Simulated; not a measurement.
## Run report: Si, single-point calculation

The run: single-point calculation of Si (2 atoms in the cell). Method and program: DFT, PBE, paw_fr, spin-orbit coupling.

The structure derives from an entry of the Crystallography Open Database. Figures and captions count atoms from 1; the log counts them from 0 in places.

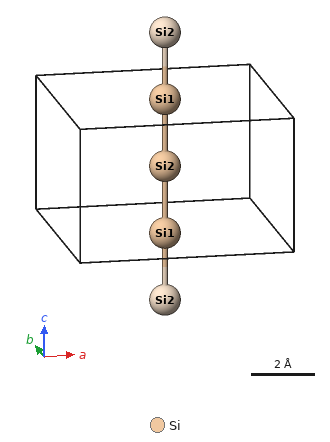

Figure 1. The input geometry (ball-and-stick view of the cell of the calculation, with the vacuum cut short, seen slightly off an axis; neighbours outside the cell are drawn fainter; atoms are numbered from 1 in the order of the input).

Input file
```yaml
crystal:
  lattice:
    - [9.0, 0.0, 0.0]
    - [0.0, 9.3, 0.0]
    - [0.0, 0.0, 4.4290092741]
  atoms:
    - { symbol: Si, position: [0.5, 0.5, -0.0174491456], spin: 0.2, spin_axis: [0, 0, 1] }
    - { symbol: Si, position: [0.5, 0.5, 0.4824491456], spin: 0.2, spin_axis: [0, 0, 1] }
basis:
  ecutwfc: 420
kpoints:
  mp_grid: { grid: [1, 1, 15] }
hamiltonian:
  xc: pbe
  pseudopotentials: { kind: paw_fr }
scf:
  occupations: { method: gaussian, width: 0.05 }
  convergence: { dr2_threshold: 1.0e-08 }
output:
  forces: true
  eigenvalues: true
  stress: true
magnetization:
  noncollinear: true
  spin_orbit: true
```

Command:
```bash
dft run input.yaml --threads 2 --pin off --max-ram 5120MiB --backend cpu --events-out ev --progress --plain --runs-dir out
```

Output
```
Warning: output.stress: scf.convergence.dr2_threshold = 1e-8 eV is looser than the 2e-10 eV advised for a printed stress (1e-10 eV for each atom of the cell: 2). What an SCF threshold leaves in a stress goes as its square root, and in the free energy as the threshold itself, and one threshold admits the most on a small cell: of the crystals measured, under no hybrid functional and no lock of the moments, on runs that ended without the residual-converged pass, on stresses that held no estimate of that error, the worst erred by over 100 MPa in a component at 1e-7 eV an atom and by under 5 at 1e-10. Set scf.convergence.dr2_threshold to 2e-10 eV or tighter. The threshold is an SCF's pass mark: one that does not reach it within its budget of iterations ends unconverged, or closes short of it on a stop that the run arms, and scf.convergence.dr2_threshold's page says what that costs each kind of run
Engine: dft, aarch64-unknown-linux-gnu
Pseudopotentials: kind: paw_fr
Pseudopotential: Si, paw_fr, valence charge 4, recommended cutoff 420 eV (normal), Si.paw#standard-fr
Functional definition: PBE
  parameter kappa = 0.804
  parameter beta = 0.06672455060314922
  exchange = pbe_x(kappa = kappa, mu = beta*pi^2/3)
  correlation = pbe_c(beta = beta)
Crystal: 2 atoms, lattice volume = 370.708 Å³
Basis set: ecut = 420 eV, 7247 PW (Γ), exchange–correlation on 128×128×60 points (8 copies of the dense FFT grid, shifted against one another)
Bands: 16, of which v1, the nominal top of the filled ones, is band 8 counted from 1 (7 counted from 0)
Symmetry: 4 space group operations + 4 with time reversal
Magnetic group: BNS 47.252 (UNI 350), of the structure as read, at distance tolerance 7.2e-5 Å
k-points: 8 of 15
Projection manifold: j_resolved (fully-relativistic pseudo-atomic orbitals)
Non-local potential: Si, projectors of the file, l = 0: 2, l = 1: 4, l = 2: 4
PAW form: soft (Blöchl's): semilocal exchange-correlation on the pseudo side does not see the compensation charge
PAW one-centre angular grid: Si, 110 points (default); XC on 64 Gauss nodes
Initial density: superposition of atomic densities (neutral atoms: chi_scale 0, normalization atom)
Starting moments: Σ|m| = 0.4 μB on 2 of 2 sites
Initial wavefunctions: pseudopotential atomic-orbital guess
Functional: x = pbe(κ = 0.804, μ = 0.2195149727645171), c = pbe(β = 0.06672455060314922)
SCF iter   1: F=—  HF=-1267.825576 eV  |F-HF|=—  |Δ(HF+E_count)|=         —  Δρ=1.10e-2  dr2=6.36e-1  dr2_m=4.66e-3  ethr=3.10e-3  |M|=1.33e-1 ∫|m|=1.33e-1 μB  |m|>n=3.8e-2 m-floor=3.8e-2 τ_xc=0.0e0 mc-row=3.8e-2  β_m=0.30  ⟨swp⟩=11.8  Hψ=1217  notcnv=0  defer=2
preconditioner: auto → none  [insulator: Δε(μ)=0.203 eV  Ē_g=5.468 eV  σ=0.050 eV  W_gap=0.56  n_scr=14 (ndim 8)  ℏωp=4.7 eV  f_vac=0.632  D(μ)=3.99/eV (n_scr^D=12)  ε∞_Penn≈1.7]
SCF iter   2: F=—  HF=-1267.659417 eV  |F-HF|=—  |Δ(HF+E_count)|=   1.66e-1  Δρ=6.70e-3  dr2=2.02e-1  dr2_m=1.83e-3  ethr=3.10e-3  |M|=1.33e-1 ∫|m|=1.36e-1 μB  |m|>n=3.2e-2 m-floor=3.2e-2 τ_xc=3.0e-7 mc-row=3.2e-2  β_m=0.30  ⟨swp⟩=2.4  Hψ=258  notcnv=0  defer=11
SCF iter   3: F=—  HF=-1267.590846 eV  |F-HF|=—  |Δ(HF+E_count)|=   6.86e-2  Δρ=1.34e-3  dr2=6.74e-3  dr2_m=9.40e-4  ethr=2.53e-3  |M|=1.26e-1 ∫|m|=1.30e-1 μB  |m|>n=1.1e-2 m-floor=1.1e-2 τ_xc=4.4e-6 mc-row=1.1e-2 uncertified=34  β_m=0.30  ⟨swp⟩=2.5  Hψ=220  notcnv=0  defer=18
SCF iter   4: F=—  HF=-1267.590120 eV  |F-HF|=—  |Δ(HF+E_count)|=   7.26e-4  Δρ=7.77e-4  dr2=6.43e-4  dr2_m=5.13e-4  ethr=8.43e-5  |M|=1.22e-1 ∫|m|=1.26e-1 μB  |m|>n=3.1e-3 m-floor=3.1e-3 τ_xc=1.0e-5 mc-row=3.1e-3 uncertified=35  β_m=0.30  ⟨swp⟩=2.6  Hψ=257  notcnv=0  defer=18
SCF iter   5: F=—  HF=-1267.590600 eV  |F-HF|=—  |Δ(HF+E_count)|=   4.80e-4  Δρ=5.87e-4  dr2=1.20e-5  dr2_m=2.93e-4  ethr=8.03e-6  |M|=1.17e-1 ∫|m|=1.21e-1 μB  |m|>n=8.0e-4 m-floor=8.0e-4 τ_xc=2.1e-5 mc-row=8.0e-4 uncertified=70  β_m=0.30  ⟨swp⟩=2.0  Hψ=175  notcnv=0  defer=18
SCF iter   6: F=—  HF=-1267.590942 eV  |F-HF|=—  |Δ(HF+E_count)|=   3.42e-4  Δρ=4.55e-4  dr2=6.38e-7  dr2_m=1.76e-4  ethr=1.50e-7  |M|=1.12e-1 ∫|m|=1.16e-1 μB  |m|>n=5.9e-4 m-floor=5.9e-4 τ_xc=1.6e-5 mc-row=5.9e-4 uncertified=93  β_m=0.30  ⟨swp⟩=2.0  Hψ=173  notcnv=0  defer=18
SCF iter   7: F=—  HF=-1267.591151 eV  |F-HF|=—  |Δ(HF+E_count)|=   2.09e-4  Δρ=3.60e-4  dr2=1.13e-8  dr2_m=1.10e-4  ethr=7.98e-9  |M|=1.08e-1 ∫|m|=1.12e-1 μB  |m|>n=5.0e-4 m-floor=5.0e-4 τ_xc=1.3e-5 mc-row=5.0e-4 uncertified=73  β_m=0.30  ⟨swp⟩=2.1  Hψ=186  notcnv=0  defer=18
Mixer restart at iter 7: flushing history
spin-set hold released at iteration 7 (site moments contracting): the magnetisation degrees of freedom join the quasi-Newton model from the next iteration; the mixer history was flushed
SCF iter   8: F=—  HF=-1267.591269 eV  |F-HF|=—  |Δ(HF+E_count)|=   1.18e-4  Δρ=2.90e-4  dr2=4.18e-9  dr2_m=7.17e-5  ethr=1.41e-10  |M|=1.05e-1 ∫|m|=1.08e-1 μB  |m|>n=4.2e-4 m-floor=4.2e-4 τ_xc=1.0e-5 mc-row=4.2e-4 uncertified=48  β_m=0.52  ⟨swp⟩=3.6  Hψ=260  notcnv=0  defer=18
SCF iter   9: F=—  HF=-1267.591427 eV  |F-HF|=—  |Δ(HF+E_count)|=   1.58e-4  Δρ=1.12e-4  dr2=9.31e-9  dr2_m=1.07e-5  ethr=5.22e-11  |M|=8.82e-2 ∫|m|=9.09e-2 μB  |m|>n=0.0e0 m-floor=0.0e0 τ_xc=5.8e-6 mc-row=0.0e0 uncertified=11  β_m=0.82  ⟨swp⟩=4.5  Hψ=334  notcnv=0  defer=18
SCF iter  10: F=—  HF=-1267.591484 eV  |F-HF|=—  |Δ(HF+E_count)|=   5.75e-5  Δρ=4.15e-5  dr2=1.00e-7  dr2_m=1.46e-6  ethr=5.22e-11  |M|=7.03e-2 ∫|m|=7.23e-2 μB  |m|>n=0.0e0 m-floor=0.0e0 τ_xc=4.8e-6 mc-row=0.0e0 uncertified=20  β_m=0.91  ⟨swp⟩=4.9  Hψ=336  notcnv=0  defer=18
SCF iter  11: F=—  HF=-1267.591500 eV  |F-HF|=—  |Δ(HF+E_count)|=   1.57e-5  Δρ=1.11e-5  dr2=8.21e-7  dr2_m=1.04e-7  ethr=5.22e-11  |M|=5.56e-2 ∫|m|=5.70e-2 μB  |m|>n=0.0e0 m-floor=0.0e0 τ_xc=2.0e-6 mc-row=0.0e0  β_m=0.69  ⟨swp⟩=5.1  Hψ=347  notcnv=0  defer=18
SCF iter  12: F=—  HF=-1267.591501 eV  |F-HF|=—  |Δ(HF+E_count)|=   6.84e-7  Δρ=8.05e-6  dr2=3.04e-9  dr2_m=5.51e-8  ethr=5.22e-11  |M|=5.31e-2 ∫|m|=5.44e-2 μB  |m|>n=0.0e0 m-floor=0.0e0 τ_xc=1.8e-6 mc-row=0.0e0 uncertified=22  β_m=0.83  ⟨swp⟩=10.1  Hψ=919  notcnv=0
SCF iter  13: F=—  HF=-1267.591502 eV  |F-HF|=—  |Δ(HF+E_count)|=   9.64e-7  Δρ=4.00e-6  dr2=1.30e-10  dr2_m=1.36e-8  ethr=3.80e-11  |M|=4.89e-2 ∫|m|=5.01e-2 μB  |m|>n=0.0e0 m-floor=0.0e0 τ_xc=1.5e-6 mc-row=0.0e0  β_m=0.91  ⟨swp⟩=8.1  Hψ=697  notcnv=0
SCF iter  14: F=—  HF=-1267.591502 eV  |F-HF|=—  |Δ(HF+E_count)|=   2.42e-7  Δρ=2.23e-6  dr2=3.83e-11  dr2_m=4.23e-9  ethr=1.63e-12  |M|=4.67e-2 ∫|m|=4.79e-2 μB  |m|>n=0.0e0 m-floor=0.0e0 τ_xc=1.3e-6 mc-row=0.0e0  β_m=0.90  ⟨swp⟩=7.0  Hψ=641  notcnv=0
SCF iter  15: F=—  HF=-1267.591502 eV  |F-HF|=—  |Δ(HF+E_count)|=   6.20e-8  Δρ=1.48e-6  dr2=6.99e-12  dr2_m=1.86e-9  ethr=1.00e-12  |M|=4.58e-2 ∫|m|=4.69e-2 μB  |m|>n=0.0e0 m-floor=0.0e0 τ_xc=1.3e-6 mc-row=0.0e0  β_m=0.95  ⟨swp⟩=5.4  Hψ=443  notcnv=0
SCF iter  16: F=—  HF=-1267.591502 eV  |F-HF|=—  |Δ(HF+E_count)|=   3.56e-8  Δρ=8.00e-7  dr2=8.22e-14  dr2_m=5.43e-10  ethr=1.00e-12  |M|=4.48e-2 ∫|m|=4.60e-2 μB  |m|>n=0.0e0 m-floor=0.0e0 τ_xc=1.2e-6 mc-row=0.0e0  β_m=0.98  ⟨swp⟩=6.0  Hψ=508  notcnv=0
SCF iter  17: F=—  HF=-1267.591502 eV  |F-HF|=—  |Δ(HF+E_count)|=   1.30e-8  Δρ=3.16e-7  dr2=2.10e-14  dr2_m=8.51e-11  ethr=1.00e-12  |M|=4.42e-2 ∫|m|=4.53e-2 μB  |m|>n=0.0e0 m-floor=0.0e0 τ_xc=1.2e-6 mc-row=0.0e0  β_m=0.99  ⟨swp⟩=5.4  Hψ=454  notcnv=0
SCF iter  18: F=-1267.591502 eV  HF=-1267.591502 eV  |F-HF|=4.55e-13  |Δ(HF+E_count)|=   2.50e-9  Δρ=2.17e-8  dr2=1.28e-15  dr2_m=4.01e-13  ethr=1.00e-12  |M|=4.37e-2 ∫|m|=4.48e-2 μB  |m|>n=0.0e0 m-floor=0.0e0 τ_xc=1.1e-6 mc-row=0.0e0  ⟨swp⟩=4.5  Hψ=441  notcnv=0
SCF 1 converged in 18 iterations: F = -1267.591502 eV  dr2 = 1.28e-15
  greatest PAW one-centre occupation: 0.684 electrons in one spin orbital (limit 2), on the Si atom at site 1 (counted from 0), in its partial waves of l = 0
```

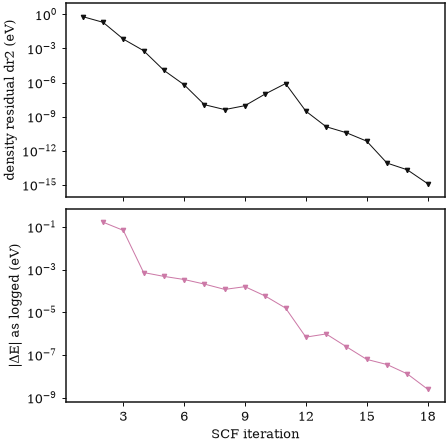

Figure 2. Convergence of the self-consistent field: density residual dr2 and size of the energy change against the SCF iteration. The residual falls unevenly and jumps up by a factor of two or more 3 times on the way down.

```
SCF converged after 18 iterations
Magnetization: |M| = 0.0437 μB,  M = (+0.0000, +0.0000, +0.0437) μB
Absolute magnetization: 0.0448 μB (∫|m|, with the PAW one-centre terms)
  site 0: m = (+0.0000, +0.0000, +0.0117) μB, |m| = 0.0117 μB  (R = 0.91 Å)
  site 1: m = (-0.0000, +0.0000, +0.0117) μB, |m| = 0.0117 μB  (R = 0.91 Å)
Free energy (F): -1267.591502 eV
Harris-Foulkes:  -1267.591502 eV  (|F-HF|=4.55e-13)
Internal energy: -1267.588063 eV  (E = F + TS)
E sigma→0 (E₀):  -1267.589783 eV
Entropy (-TS):   -0.003439 eV (-1.719 meV/atom)
Fermi energy:    -3.951872 eV
--- Per-component energies (eV) ---
  E_band       = -63.385707
  E_kinetic    = 73.894139
  E_local      = -425.454339  (includes V_loc(G=0)·N_el)
  E_nonlocal   = 52.848282
  E_hartree    = 163.337294
  E_xc         = -105.976514
  E_vxc        = -87.274627  (∫ρ·V_xc dr)
  E_paw        = -1024.671239  (= ΣΔE_a)
  E_vpaw       = -4.073764  (= ΣTr[D̂ρ^β])
  E_aug_tail   = 0.000015  (compensation charges beyond the density's cutoff)
  E_ewald      = -1.565701
  E_smearing   = -0.003439  (= −TS)
  E_closure    = -0.000000  (closes the sum)
  Σ components = -1267.591502   (vs F -1267.591502, Δ=0.00e0)
--- Forces (eV/Å), atoms counted from 1 ---
  atom   1  Si    -0.00000000     0.00000000    -0.00670490
  atom   2  Si     0.00000000     0.00000000     0.00670490
  max |Σ_I F_I| component: 1.62e-27 eV/Å
--- Stress (GPa, compression-positive) ---
        0.018924       0.000000       0.000000
       -0.000000       0.013322       0.000000
        0.000000       0.000000      -0.021203
  P = ⅓ Tr σ = 0.0037 GPa (0.037 kbar)
--- Band table (eV; the first three rows and the last of 8) ---
  k-point 0: bands = ["-13.3286", "-13.3055", "-7.3825", "-7.3660", "-5.2877", "-5.2679", "-5.2670", "-5.2473", "-5.0247", "-4.9911", "-0.1082", "-0.1060", "0.9202", "0.9512", "0.9525", "0.9834"]
  k-point 1: bands = ["-13.2964", "-13.2734", "-7.6617", "-7.6435", "-5.2565", "-5.2367", "-5.2358", "-5.2161", "-4.6987", "-4.6668", "-0.0764", "-0.0742", "0.5491", "0.5764", "0.5766", "0.6038"]
  k-point 2: bands = ["-13.2000", "-13.1770", "-8.2544", "-8.2342", "-5.1630", "-5.1431", "-5.1423", "-5.1225", "-3.9668", "-3.9369", "-0.1416", "-0.1178", "-0.1172", "-0.0936", "0.0184", "0.0207"]
  k-point 7: bands = ["-11.7715", "-11.7486", "-11.3036", "-11.2809", "-3.7635", "-3.7431", "-3.7429", "-3.7226", "-3.2989", "-3.2783", "-3.2783", "-3.2577", "0.6883", "0.7105", "1.0478", "1.0597"]
```

Results in brief

```tsv
quantity	value
outcome	converged
electrons treated	8
free energy	−1267.5915 eV
Fermi energy	−3.952 eV
gap on the k-point mesh	none (metallic)
net moment of the cell	0.04 μB
integrated absolute moment	0.04 μB
largest force (length of the vector)	0.007 eV/Å
hardware	2 threads of Arm Neoverse V1, 24 GiB of memory available, shared host
wall time	26 s (CPU time 52 s)
peak memory	0.8 GiB
```

Remarks

Settings chosen away from the usual ones: scf.convergence.dr2_threshold set to 1e-08; hamiltonian.pseudopotentials set to {"kind": "paw_fr"}; magnetization set to {"noncollinear": true, "spin_orbit": true} (from {"spin_polarized": true}). The program warns: the SCF threshold is looser than advised for the printed stress.
